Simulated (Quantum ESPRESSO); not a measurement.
# Collinear magnetic orders of CrCoO4 with Quantum ESPRESSO, part 2 of 2

Wanted: the moments of CrCoO4 and the energy of each order that was tried.

Quantum ESPRESSO 7.5; PBEsol; plane waves with GBRV 1.5 PBEsol potentials, no spin-orbit coupling.

So far: Set-up; Start 1: ferro ++++.

## Step 3: Run 2 (antiferro +−+−)

pw.in

```
&CONTROL
  calculation = 'scf'
  prefix = 'pwscf'
  outdir = './tmp'
  pseudo_dir = './pseudo'
  disk_io = 'nowf'
/
&SYSTEM
  ibrav = 0
  nat = 12
  ntyp = 5
  ecutwfc = 40
  ecutrho = 280
  nbnd = 71
  occupations = 'smearing'
  smearing = 'fd'
  degauss = 0.00367493
  nspin = 2
  starting_magnetization(1) = 0.2143
  starting_magnetization(2) = -0.2143
  starting_magnetization(3) = 0.1765
  starting_magnetization(4) = -0.1765
  starting_magnetization(5) = 0
/
&ELECTRONS
  conv_thr = 2.4d-08
  electron_maxstep = 150
  mixing_beta = 0.3
/
ATOMIC_SPECIES
Cr1    51.9961 cr_pbesol_v1.5.uspp.F.UPF
Cr2    51.9961 cr_pbesol_v1.5.uspp.F.UPF
Co1    58.9332 co_pbesol_v1.2.uspp.F.UPF
Co2    58.9332 co_pbesol_v1.2.uspp.F.UPF
O      15.9990 o_pbesol_v1.2.uspp.F.UPF
CELL_PARAMETERS angstrom
   2.7620000000   -4.1540000000    0.0000000000
   2.7620000000    4.1540000000    0.0000000000
   0.0000000000    0.0000000000    6.2340000000
ATOMIC_POSITIONS crystal
Cr1     0.6430000000    0.3570000000    0.2500000000
Cr2     0.3570000000    0.6430000000    0.7500000000
Co1     0.0000000000    0.0000000000    0.0000000000
Co2     0.0000000000    0.0000000000    0.5000000000
O       0.7600000000    0.2400000000    0.0330000000
O       0.2400000000    0.7600000000    0.5330000000
O       0.2400000000    0.7600000000    0.9670000000
O       0.7600000000    0.2400000000    0.4670000000
O       0.7780000000    0.7220000000    0.2500000000
O       0.2220000000    0.2780000000    0.7500000000
O       0.7220000000    0.7780000000    0.7500000000
O       0.2780000000    0.2220000000    0.2500000000
K_POINTS automatic
4 4 4 0 0 0
```

The run is started by

```bash
$ OMP_NUM_THREADS=1 mpirun -n 4 pw.x -nk 4 -in pw.in > pw.out
```

Log:

```text
[banner, memory and clock lines left out]
Program PWSCF v.7.5 starts

     Message from routine setup:
     using ibrav=0 with symmetry is DISCOURAGED, use correct ibrav instead

     bravais-lattice index     =            0
     lattice parameter (alat)  =       9.4268  a.u.
     unit-cell volume          =     965.3472 (a.u.)^3
     number of atoms/cell      =           12
     number of atomic types    =            5
     number of electrons       =       110.00
     number of Kohn-Sham states=           71
     kinetic-energy cutoff     =      40.0000  Ry
     charge density cutoff     =     280.0000  Ry
     scf convergence threshold =      2.4E-08
     mixing beta               =       0.3000
     number of iterations used =            8  plain     mixing
     Exchange-correlation= SLA  PW   PSX  PSC
                           (   1   4  10   8   0   0   0)

     celldm(1)=   9.426753  celldm(2)=   0.000000  celldm(3)=   0.000000
     celldm(4)=   0.000000  celldm(5)=   0.000000  celldm(6)=   0.000000

     crystal axes: (cart. coord. in units of alat)
               a(1) = (   0.553682  -0.832728   0.000000 )
               a(2) = (   0.553682   0.832728   0.000000 )
               a(3) = (   0.000000   0.000000   1.249694 )

     reciprocal axes: (cart. coord. in units 2 pi/alat)
               b(1) = (  0.903045 -0.600436  0.000000 )
               b(2) = (  0.903045  0.600436 -0.000000 )
               b(3) = ( -0.000000  0.000000  0.800196 )

     PseudoPot. # 1 for Cr read from file:
     cr_pbesol_v1.5.uspp.F.UPF
     Pseudo is Ultrasoft + core correction, Zval = 14.0

     PseudoPot. # 2 for Cr read from file:
     cr_pbesol_v1.5.uspp.F.UPF
     Pseudo is Ultrasoft + core correction, Zval = 14.0

     PseudoPot. # 3 for Co read from file:
     co_pbesol_v1.2.uspp.F.UPF
     Pseudo is Ultrasoft + core correction, Zval = 17.0

     PseudoPot. # 4 for Co read from file:
     co_pbesol_v1.2.uspp.F.UPF
     Pseudo is Ultrasoft + core correction, Zval = 17.0

     PseudoPot. # 5 for O  read from file:
     o_pbesol_v1.2.uspp.F.UPF
     Pseudo is Ultrasoft + core correction, Zval =  6.0

     atomic species   valence    mass     pseudopotential
     Cr1              14.00    51.99610     Cr( 1.00)
     Cr2              14.00    51.99610     Cr( 1.00)
     Co1              17.00    58.93320     Co( 1.00)
     Co2              17.00    58.93320     Co( 1.00)
     O                 6.00    15.99900     O ( 1.00)

     Starting magnetic structure
     atomic species   magnetization
     Cr1             0.214
     Cr2            -0.214
     Co1             0.176
     Co2            -0.176
     O               0.000

      2 Sym. Ops. (no inversion) found

   Cartesian axes

     site n.     atom                  positions (alat units)
         1        Cr1    tau(   1) = (   0.5536820  -0.2381603   0.3124234  )
         2        Cr2    tau(   2) = (   0.5536820   0.2381603   0.9372702  )
         3        Co1    tau(   3) = (   0.0000000   0.0000000   0.0000000  )
         4        Co2    tau(   4) = (   0.0000000   0.0000000   0.6248468  )
         5        O      tau(   5) = (   0.5536820  -0.4330186   0.0412399  )
         6        O      tau(   6) = (   0.5536820   0.4330186   0.6660867  )
         7        O      tau(   7) = (   0.5536820   0.4330186   1.2084538  )
         8        O      tau(   8) = (   0.5536820  -0.4330186   0.5836069  )
         9        O      tau(   9) = (   0.8305231  -0.0466328   0.3124234  )
        10        O      tau(  10) = (   0.2768410   0.0466328   0.9372702  )
        11        O      tau(  11) = (   0.8305231   0.0466328   0.9372702  )
        12        O      tau(  12) = (   0.2768410  -0.0466328   0.3124234  )

     number of k points=    24  Fermi-Dirac smearing, width (Ry)=  0.0037
                       cart. coord. in units 2pi/alat
        k(    1) = (   0.0000000   0.0000000   0.0000000), wk =   0.0156250
        k(    2) = (   0.0000000   0.0000000   0.2000490), wk =   0.0312500
        k(    3) = (   0.0000000   0.0000000  -0.4000981), wk =   0.0156250
        k(    4) = (   0.2257613   0.1501090   0.0000000), wk =   0.0625000
        k(    5) = (   0.2257613   0.1501090   0.2000490), wk =   0.0625000
        [... 19 further k-points ...]

     Dense  grid:    76365 G-vectors     FFT dimensions: (  54,  54,  64)

     Smooth grid:    32977 G-vectors     FFT dimensions: (  40,  40,  48)

     Check: negative core charge=   -0.000018
     Generating pointlists ...
     new r_m :   0.1377 (alat units)  1.2985 (a.u.) for type    1
     new r_m :   0.1377 (alat units)  1.2985 (a.u.) for type    2
     new r_m :   0.1658 (alat units)  1.5625 (a.u.) for type    3
     new r_m :   0.1658 (alat units)  1.5625 (a.u.) for type    4
     new r_m :   0.1377 (alat units)  1.2985 (a.u.) for type    5

     Initial potential from superposition of free atoms

     starting charge     105.9999, renormalised to     110.0000

     negative rho (up, down):  7.137E-04 7.137E-04
     Starting wfcs are   78 randomized atomic wfcs

     Self-consistent Calculation

     iteration #  1     ecut=    40.00 Ry     beta= 0.30
     Davidson diagonalization with overlap
     ethr =  1.00E-02,  avg # of iterations =  3.6

     negative rho (up, down):  8.000E-04 8.000E-04

     total energy              =   -1181.24969629 Ry
     estimated scf accuracy    <      57.82312196 Ry

     total magnetization       =     0.00 Bohr mag/cell
     absolute magnetization    =     9.80 Bohr mag/cell

     iteration #  2     ecut=    40.00 Ry     beta= 0.30
     Davidson diagonalization with overlap
     ethr =  1.00E-02,  avg # of iterations =  3.0

     negative rho (up, down):  1.327E-03 1.326E-03

     total energy              =   -1205.46211210 Ry
     estimated scf accuracy    <      86.13575894 Ry

     total magnetization       =    -0.00 Bohr mag/cell
     absolute magnetization    =     1.69 Bohr mag/cell

     [... further iterations left out ...]

     iteration #101     ecut=    40.00 Ry     beta= 0.30
     Davidson diagonalization with overlap
     ethr =  2.92E-11,  avg # of iterations =  1.5

     negative rho (up, down):  1.719E-03 1.719E-03

     total energy              =   -1205.16822447 Ry
     estimated scf accuracy    <       0.00000002 Ry

     total magnetization       =     0.00 Bohr mag/cell
     absolute magnetization    =     0.00 Bohr mag/cell

     iteration #102     ecut=    40.00 Ry     beta= 0.30
     Davidson diagonalization with overlap
     ethr =  2.23E-11,  avg # of iterations =  1.0

     negative rho (up, down):  1.719E-03 1.719E-03

     Magnetic moment per site  (integrated on atomic sphere of radius R)
     atom   1 (R=0.138)  charge=  9.7973  magn=  0.0000
     atom   2 (R=0.138)  charge=  9.7973  magn= -0.0001
     atom   3 (R=0.166)  charge= 14.3067  magn=  0.0002
     atom   4 (R=0.166)  charge= 14.3066  magn= -0.0004
     atom   5 (R=0.138)  charge=  4.5245  magn=  0.0000
     atom   6 (R=0.138)  charge=  4.5245  magn=  0.0000
     atom   7 (R=0.138)  charge=  4.5245  magn=  0.0000
     atom   8 (R=0.138)  charge=  4.5245  magn= -0.0000
     atom   9 (R=0.138)  charge=  4.5520  magn= -0.0000
     atom  10 (R=0.138)  charge=  4.5520  magn=  0.0000
     atom  11 (R=0.138)  charge=  4.5520  magn=  0.0000
     atom  12 (R=0.138)  charge=  4.5520  magn= -0.0000

     End of self-consistent calculation

     [... lines left out ...]
     the Fermi energy is     7.0736 ev

!    total energy              =   -1205.16822447 Ry
     estimated scf accuracy    <       0.00000001 Ry
     smearing contrib. (-TS)   =      -0.00617558 Ry
     internal energy E=F+TS    =   -1205.16204889 Ry

     The total energy is F=E-TS. E is the sum of the following terms:
     one-electron contribution =    -828.84825179 Ry
     hartree contribution      =     456.03949632 Ry
     xc contribution           =    -165.20625298 Ry
     ewald contribution        =    -667.14704044 Ry

     total magnetization       =    -0.00 Bohr mag/cell
     absolute magnetization    =     0.00 Bohr mag/cell

     convergence has been achieved in 102 iterations
```

Wall time 12 min (4 MPI ranks of Arm Neoverse V1, shared host); peak memory 1 GiB.

Spin moment in the atom's sphere by atom:

```tsv
atom	spin moment in the atom's sphere (μB)
Cr1	0.0000
Cr2	-0.0001
Co3	0.0002
Co4	-0.0004
O5	0.0000
O6	0.0000
O7	0.0000
O8	0.0000
O9	0.0000
O10	0.0000
O11	0.0000
O12	0.0000
```

Numbers from this step:

| Quantity | Value |
| --- | --- |
| smearing term TS | 0.08402 eV |
| magnetization | 0 μB |
| absolute magnetization | 0 μB |
| final state | non-magnetic |

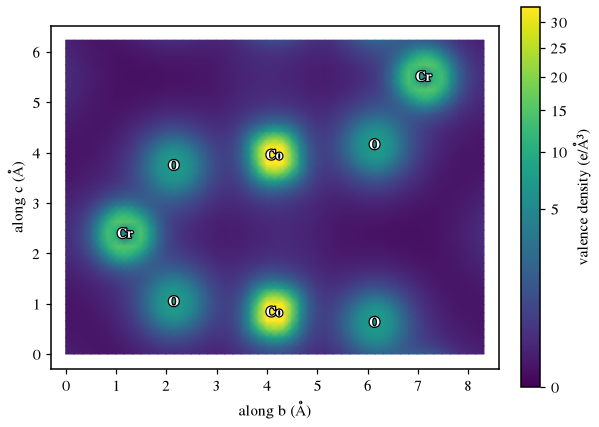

Valence density in the bc plane of the conventional cell at fractional x = 0.000, with atoms of Cr and Co and O within 0.2 Å of it. It is the smooth field of the valence electrons, not physical close to the nuclei. The map starts off the cell's origin, so that atoms lie inside it. The colour scale is stretched toward low values.

## Step 4: Run 3, typed as ferri ++−−

pw.in

```
&CONTROL
  calculation = 'scf'
  prefix = 'pwscf'
  outdir = './tmp'
  pseudo_dir = './pseudo'
  disk_io = 'nowf'
/
&SYSTEM
  ibrav = 0
  nat = 12
  ntyp = 3
  ecutwfc = 40
  ecutrho = 280
  nbnd = 71
  occupations = 'smearing'
  smearing = 'fd'
  degauss = 0.00367493
  nspin = 2
  starting_magnetization(1) = 0.2143
  starting_magnetization(2) = -0.1765
  starting_magnetization(3) = 0
/
&ELECTRONS
  conv_thr = 2.4d-08
  electron_maxstep = 150
  mixing_beta = 0.3
/
ATOMIC_SPECIES
Cr     51.9961 cr_pbesol_v1.5.uspp.F.UPF
Co     58.9332 co_pbesol_v1.2.uspp.F.UPF
O      15.9990 o_pbesol_v1.2.uspp.F.UPF
CELL_PARAMETERS angstrom
   2.7620000000   -4.1540000000    0.0000000000
   2.7620000000    4.1540000000    0.0000000000
   0.0000000000    0.0000000000    6.2340000000
ATOMIC_POSITIONS crystal
Cr      0.6430000000    0.3570000000    0.2500000000
Cr      0.3570000000    0.6430000000    0.7500000000
Co      0.0000000000    0.0000000000    0.0000000000
Co      0.0000000000    0.0000000000    0.5000000000
O       0.7600000000    0.2400000000    0.0330000000
O       0.2400000000    0.7600000000    0.5330000000
O       0.2400000000    0.7600000000    0.9670000000
O       0.7600000000    0.2400000000    0.4670000000
O       0.7780000000    0.7220000000    0.2500000000
O       0.2220000000    0.2780000000    0.7500000000
O       0.7220000000    0.7780000000    0.7500000000
O       0.2780000000    0.2220000000    0.2500000000
K_POINTS automatic
4 4 4 0 0 0
```

Log:

```text
     [... lines left out ...]
Program PWSCF v.7.5 starts
     [... lines left out ...]
     number of atoms/cell      =           12
     [... lines left out ...]
     number of electrons       =       110.00
     number of Kohn-Sham states=           71
     kinetic-energy cutoff     =      40.0000  Ry
     charge density cutoff     =     280.0000  Ry
     scf convergence threshold =      2.4E-08
     [... lines left out ...]
      8 Sym. Ops., with inversion, found ( 4 have fractional translation)
     [... lines left out ...]
     number of k points=    21  Fermi-Dirac smearing, width (Ry)=  0.0037
     [... lines left out ...]
     iteration # 39     ecut=    40.00 Ry     beta= 0.30
     [... lines left out ...]
     Magnetic moment per site  (integrated on atomic sphere of radius R)
     atom   1 (R=0.138)  charge=  9.7973  magn= -0.0001
     atom   2 (R=0.138)  charge=  9.7973  magn= -0.0001
     atom   3 (R=0.166)  charge= 14.3066  magn=  0.0002
     atom   4 (R=0.166)  charge= 14.3066  magn=  0.0002
     atom   5 (R=0.138)  charge=  4.5245  magn= -0.0000
     atom   6 (R=0.138)  charge=  4.5245  magn= -0.0000
     atom   7 (R=0.138)  charge=  4.5245  magn= -0.0000
     atom   8 (R=0.138)  charge=  4.5245  magn= -0.0000
     atom   9 (R=0.138)  charge=  4.5520  magn=  0.0000
     atom  10 (R=0.138)  charge=  4.5520  magn=  0.0000
     atom  11 (R=0.138)  charge=  4.5520  magn=  0.0000
     atom  12 (R=0.138)  charge=  4.5520  magn=  0.0000
     [... lines left out ...]
     the Fermi energy is     7.0736 ev
!    total energy              =   -1205.16822443 Ry
     estimated scf accuracy    <       0.00000002 Ry
     smearing contrib. (-TS)   =      -0.00617552 Ry
     [... lines left out ...]
     total magnetization       =     0.00 Bohr mag/cell
     absolute magnetization    =     0.00 Bohr mag/cell
     convergence has been achieved in  39 iterations
```

It took 4.3 min on 4 MPI ranks; peak memory 0.95 GiB; 17 min of CPU time.

Spin moment in the atom's sphere by atom:

```tsv
atom	spin moment in the atom's sphere (μB)
Cr1	-0.0001
Cr2	-0.0001
Co3	0.0002
Co4	0.0002
O5	0.0000
O6	0.0000
O7	0.0000
O8	0.0000
O9	0.0000
O10	0.0000
O11	0.0000
O12	0.0000
```

This step gave:

```yaml
smearing_term_ts: 0.08402 eV
magnetization: 0 μB
absolute_magnetization: 0 μB
final_state: non-magnetic
```

## Step 5: The states side by side

An order is kept where moments of 0.15 μB or more survive with the typed signs; meshes match where a doubled cell samples the same k points as the first cell.

Orders:

```tsv
start	final state	typed order kept	energy over the lowest (meV a seeded atom)	largest site moment (μB)	net moment (μB a cell of the first run)	mesh matched	CPU time (s)
ferro ++++	non-magnetic	no	0	0	0.001024	yes	1705
antiferro +-+-	non-magnetic	no	0	0	0	yes	2873
ferri ++--	non-magnetic	no	0	0	0	yes	1038
```

## Step 6: Summary of results

| Property | Result |
| --- | --- |
| lowest state found | non-magnetic (from ferro ++++, antiferro +-+- and ferri ++--) |
| largest site moment | 0 μB |

What this shows: The lowest state carries no moment, and no start kept one. Only these 3 starts were compared; other wavevectors, canted and longer-period orders were not. No Hubbard term acts here. In such compounds local and semilocal functionals without one often delocalise the d electrons, and can shrink or lose moments and miss the size, sign and order of the couplings. The smearing term is large for its width, so states at the Fermi level are partly filled: at this level the cell is a metal or has a gap of a few widths at most.

[Logs and program files are shortened in this print: banners, set-up blocks, solver, clock and traceback lines can be left out without a mark of their own.]

[Logs are printed without paths, hosts, clocks, repeated set-up lines and the standing remarks that a program may print on its own settings, such as how far it seeks lower states.]

[Hosts, paths, dates, database ids (printed as entryN), source tags and the programs' standing remarks are cut or masked in the printed files.]

[Where a cell is said to come from a database of computed structures, the database is the Materials Project.]
